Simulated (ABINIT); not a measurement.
# Si: electron bands

Si, hexagonal, space group P6₃/mmc (No. 194), with a = 3.831 Å and c = 6.333 Å. These bands were taken from an LDA calculation by ABINIT (a plane-wave cutoff of 327 eV). Dots are the computed points. Zero is the top of the valence band.

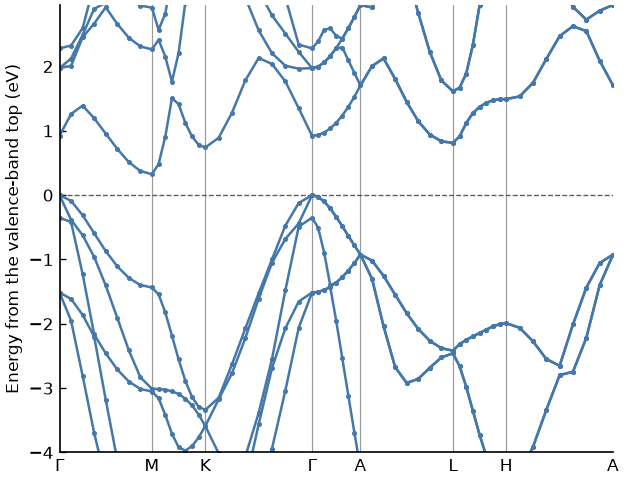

Along this path the valence-band top lies at Γ and the conduction-band bottom at M. That makes an indirect gap of 0.33 eV. Vertical transitions start at 0.92 eV, at Γ. LDA as a rule gives too small a gap, so the measured one is probably larger. Si normally takes another structure (Fd3̄m).

The underlying crystal structure is not the ambient form of Si, or its cell was measured under non-ambient conditions.

Wall times in the study that this comes from, which may hold more runs than are used here (ABINIT, LDA, Si, 4 atoms, cutoff 12 Ha), all on 4 MPI ranks of Arm Neoverse V2, shared host:

| run | k-mesh | wall time |
| --- | --- | --- |
| SCF | 6×6×4 | 3.5 s |
| bands | – | 4.7 s |

Each time is that of one step. Some steps read the files of earlier runs, which need not all be listed here.
